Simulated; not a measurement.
# SiC: single-point calculation

System: SiC (12 atoms in the cell).
Method: DFT, PBE, plane waves, PAW, no spin polarisation.

The structure derives from a Materials Project entry.

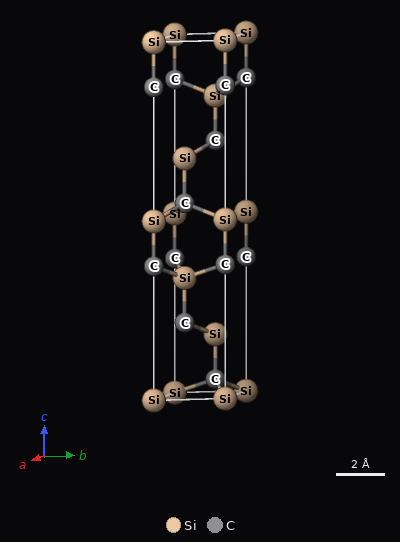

Figure 1. The structure (ball-and-stick view of the cell of the calculation, seen slightly off an axis). Near neighbours in the crystal (not all of them lie inside the picture): Si has 4 C at 1.88 to 1.89 Å; C has 4 Si at 1.88 to 1.89 Å.

## Input
```yaml
crystal:
  lattice:
    - [3.07662101, 0.0, 0.0]
    - [-1.53831051, 2.66443195, 0.0]
    - [0.0, 0.0, 15.09808432]
  atoms:
    - { symbol: Si, position: [0.33333333, 0.66666667, 0.83298615] }
    - { symbol: Si, position: [0.66666667, 0.33333333, 0.33298615] }
    - { symbol: Si, position: [0.66666667, 0.33333333, 0.6665006] }
    - { symbol: Si, position: [0.33333333, 0.66666667, 0.1665006] }
    - { symbol: Si, position: [0.0, 0.0, 0.49972942] }
    - { symbol: Si, position: [0.0, 0.0, 0.99972942] }
    - { symbol: C, position: [0.0, 0.0, 0.87436641] }
    - { symbol: C, position: [0.0, 0.0, 0.37436641] }
    - { symbol: C, position: [0.33333333, 0.66666667, 0.70799678] }
    - { symbol: C, position: [0.66666667, 0.33333333, 0.20799678] }
    - { symbol: C, position: [0.66666667, 0.33333333, 0.54152164] }
    - { symbol: C, position: [0.33333333, 0.66666667, 0.04152164] }
basis:
  ecutwfc: 420
kpoints:
  mp_grid: { grid: [6, 6, 2] }
hamiltonian:
  xc: pbe
scf:
  occupations: { method: gaussian, width: 0.1 }
output:
  forces: true
  stress: true
  eigenvalues: true
```

Launch command:
```bash
dft run input.yaml --threads 4 --pin off --max-ram 8192MiB --backend cpu --events-out ev --progress --plain --runs-dir out
```

## Log
```
Engine: dft, aarch64-unknown-linux-gnu
Pseudopotentials: kind: paw
Pseudopotential: Si, paw, valence charge 4, recommended cutoff 420 eV (normal), Si.paw
Pseudopotential: C, paw, valence charge 4, recommended cutoff 420 eV (normal), C.paw
Functional definition: PBE
  parameter kappa = 0.804
  parameter beta = 0.06672455060314922
  exchange = pbe_x(kappa = kappa, mu = beta*pi^2/3)
  correlation = pbe_c(beta = beta)
Crystal: 12 atoms, lattice volume = 123.766 Å³
Basis set: ecut = 420 eV, 2415 PW (Γ), exchange–correlation on 48×48×216 points (8 copies of the dense FFT grid, shifted against one another)
Bands: 36, of which v1, the nominal top of the filled ones, is band 24 counted from 1 (23 counted from 0)
Symmetry: 12 space group operations
Space group: P63mc (ITA 186), of the structure as read, at distance tolerance 5.0e-5 Å
k-points: 14 of 72
Non-local potential: Si, projectors of the file, l = 0: 2, l = 1: 2, l = 2: 2
Non-local potential: C, projectors of the file, l = 0: 2, l = 1: 2, l = 2: 1
PAW form: soft (Blöchl's): semilocal exchange-correlation on the pseudo side does not see the compensation charge
PAW one-centre angular grid: Si, 110 points (default); XC on 64 Gauss nodes
PAW one-centre angular grid: C, 110 points (default); XC on 64 Gauss nodes
Initial density: superposition of atomic densities (neutral atoms: chi_scale 0, normalization atom), corrected by the library's trained network
Initial wavefunctions: pseudopotential atomic-orbital guess
Functional: x = pbe(κ = 0.804, μ = 0.2195149727645171), c = pbe(β = 0.06672455060314922)
SCF iter   1: F=—  HF=-5322.910001 eV  |F-HF|=—  |Δ(HF+E_count)|=         —  Δρ=2.46e-3  dr2=7.50e-3  ethr=1.77e-3  ⟨swp⟩=6.9  Hψ=2643  notcnv=0  defer=8
preconditioner: auto → none  [insulator: Δε(μ)=2.000 eV  Ē_g=11.973 eV  σ=0.100 eV  W_gap=1.00  n_scr=10 (ndim 8)  ℏωp=23.1 eV  f_vac=0.000  D(μ)=0.00/eV (n_scr^D=0)  ε∞_Penn≈4.7]
SCF iter   2: F=—  HF=-5322.910099 eV  |F-HF|=—  |Δ(HF+E_count)|=   9.86e-5  Δρ=7.21e-4  dr2=2.65e-4  ethr=1.56e-5  ⟨swp⟩=2.3  Hψ=931  notcnv=0  defer=8
SCF iter   3: F=—  HF=-5322.910405 eV  |F-HF|=—  |Δ(HF+E_count)|=   3.06e-4  Δρ=2.96e-4  dr2=4.15e-5  ethr=5.53e-7  ⟨swp⟩=2.4  Hψ=760  notcnv=0
automatic band count: iteration 3 solves 33 bands in place of 36: the levels show a gap, and the empty bands left out lie too high to hold charge; the band table lists the bands solved (type scf.n_extra_bands for more)
SCF iter   4: F=—  HF=-5322.910470 eV  |F-HF|=—  |Δ(HF+E_count)|=   6.50e-5  Δρ=3.93e-5  dr2=4.40e-6  ethr=8.64e-8  ⟨swp⟩=2.0  Hψ=732  notcnv=0
SCF iter   5: F=—  HF=-5322.910470 eV  |F-HF|=—  |Δ(HF+E_count)|=   1.37e-7  Δρ=1.38e-5  dr2=1.59e-7  ethr=9.17e-9  ⟨swp⟩=2.1  Hψ=651  notcnv=0
SCF iter   6: F=-5322.910470 eV  HF=-5322.910470 eV  |F-HF|=3.37e-9  |Δ(HF+E_count)|=   2.56e-7  Δρ=2.83e-6  dr2=7.68e-9  ethr=2.08e-10  ⟨swp⟩=8.8  Hψ=2135  notcnv=0
SCF 1 converged in 6 iterations: F = -5322.910470 eV  dr2 = 7.68e-9
  greatest PAW one-centre occupation: 0.646 electrons in one spin orbital (limit 2), on the C atom at site 7 (counted from 0), in its partial waves of l = 0
SCF converged after 6 iterations
Free energy (F): -5322.910470 eV
Harris-Foulkes:  -5322.910470 eV  (|F-HF|=3.37e-9)
Internal energy: -5322.910470 eV  (E = F + TS)
E sigma→0 (E₀):  -5322.910470 eV
Fermi energy:    10.579397 eV
--- Per-component energies (eV) ---
  E_band       = 173.775888
  E_kinetic    = 815.558802
  E_local      = -627.112976  (includes V_loc(G=0)·N_el)
  E_nonlocal   = 311.225795
  E_hartree    = 193.113062
  E_xc         = -633.409256
  E_vxc        = -656.733981  (∫ρ·V_xc dr)
  E_paw        = -3672.637909  (= ΣΔE_a)
  E_vpaw       = -55.387791  (= ΣTr[D̂ρ^β])
  E_aug_tail   = 0.000083  (compensation charges beyond the density's cutoff)
  E_ewald      = -1709.648072
  E_smearing   = -0.000000  (= −TS)
  E_closure    = 0.000000  (closes the sum)
  Σ components = -5322.910470   (vs F -5322.910470, Δ=0.00e0)
--- Forces (eV/Å), atoms counted from 1 ---
  atom   1  Si     0.00000000    -0.00000000     0.00733034
  atom   2  Si    -0.00000000     0.00000000     0.00733034
  atom   3  Si     0.00000000    -0.00000000     0.00526461
  atom   4  Si    -0.00000000     0.00000000     0.00526461
  atom   5  Si     0.00000000    -0.00000000    -0.00462133
  atom   6  Si    -0.00000000     0.00000000    -0.00462133
  atom   7  C      0.00000000     0.00000000     0.00075944
  atom   8  C     -0.00000000    -0.00000000     0.00075944
  atom   9  C     -0.00000000     0.00000000    -0.00353358
  atom  10  C      0.00000000    -0.00000000    -0.00353358
  atom  11  C     -0.00000000     0.00000000    -0.00522548
  atom  12  C      0.00000000    -0.00000000    -0.00522548
  max |Σ_I F_I| component: 5.20e-5 eV/Å
--- Stress (GPa, compression-positive) ---
        4.016247      -0.000000       0.000000
       -0.000000       4.016247       0.000000
        0.000000       0.000000       3.765888
  P = ⅓ Tr σ = 3.9328 GPa (39.328 kbar)
--- Band table (eV; the first three rows and the last of 14) ---
  k-point 0: bands = ["-5.9145", "-5.3921", "-5.3556", "-3.8582", "-3.8283", "-2.3366", "0.9629", "3.3133", "3.3529", "7.1368", "7.1650", "8.4221", "8.4221", "8.6090", "8.6090", "8.7179", "8.7179", "9.1857", "9.1857", "9.2674", "9.2674", "9.5325", "9.5688", "9.5688", "14.7689", "14.9385", "15.3489", "15.8579", "15.8892", "16.2585", "16.5028", "16.5028", "16.7357"]
  k-point 1: bands = ["-5.7785", "-5.7785", "-4.7157", "-4.7157", "-2.8820", "-2.8820", "1.7278", "1.7278", "5.2222", "5.2222", "8.4813", "8.4813", "8.4813", "8.4813", "8.8019", "8.8019", "8.9311", "8.9311", "8.9311", "8.9311", "9.4730", "9.4730", "9.4730", "9.4730", "14.8355", "14.8355", "15.5803", "15.5803", "16.2474", "16.2474", "16.5964", "16.5964", "16.5964"]
  k-point 2: bands = ["-5.4335", "-4.9188", "-4.8805", "-3.4103", "-3.3796", "-1.9387", "1.3967", "3.5871", "3.6265", "6.2446", "6.3962", "6.4945", "7.0059", "7.0597", "7.6752", "7.7927", "7.9392", "7.9879", "8.0415", "8.2419", "8.8048", "8.8457", "9.2282", "9.3333", "14.3034", "14.6882", "14.7820", "15.4640", "15.9489", "16.3717", "16.7322", "16.8589", "17.0752"]
  k-point 13: bands = ["-1.3628", "-1.3628", "-1.2287", "-1.2287", "-1.1880", "-1.1880", "2.1010", "2.1010", "2.2656", "2.2656", "2.6614", "2.6614", "3.7682", "3.7682", "4.3055", "4.3055", "4.7210", "4.7210", "6.5144", "6.5144", "6.9283", "6.9283", "7.3060", "7.3060", "13.2381", "13.2381", "13.9159", "13.9159", "15.0552", "15.0552", "16.9353", "16.9354", "18.1773"]
```

## Summary

```csv
quantity,value
outcome,converged
space group (tolerance 0.01 Å),P6₃mc (186)
electrons treated,48
free energy,−5322.9105 eV
Fermi energy,10.579 eV
gap on the k-point mesh,2.02 eV
pressure,3.93 GPa
largest force (length of the vector),0.007 eV/Å
hardware,"4 threads of Arm Neoverse V2, 24 GiB of memory available, shared host"
wall time,1.7 s (CPU time 4.8 s)
peak memory,0.39 GiB
```

## Remarks

These settings are looser than, or depart from, a standard set-up, so the numbers are not reference values for this system. The k-point mesh is coarse (a preliminary or cheap run), so energies and forces are approximate.
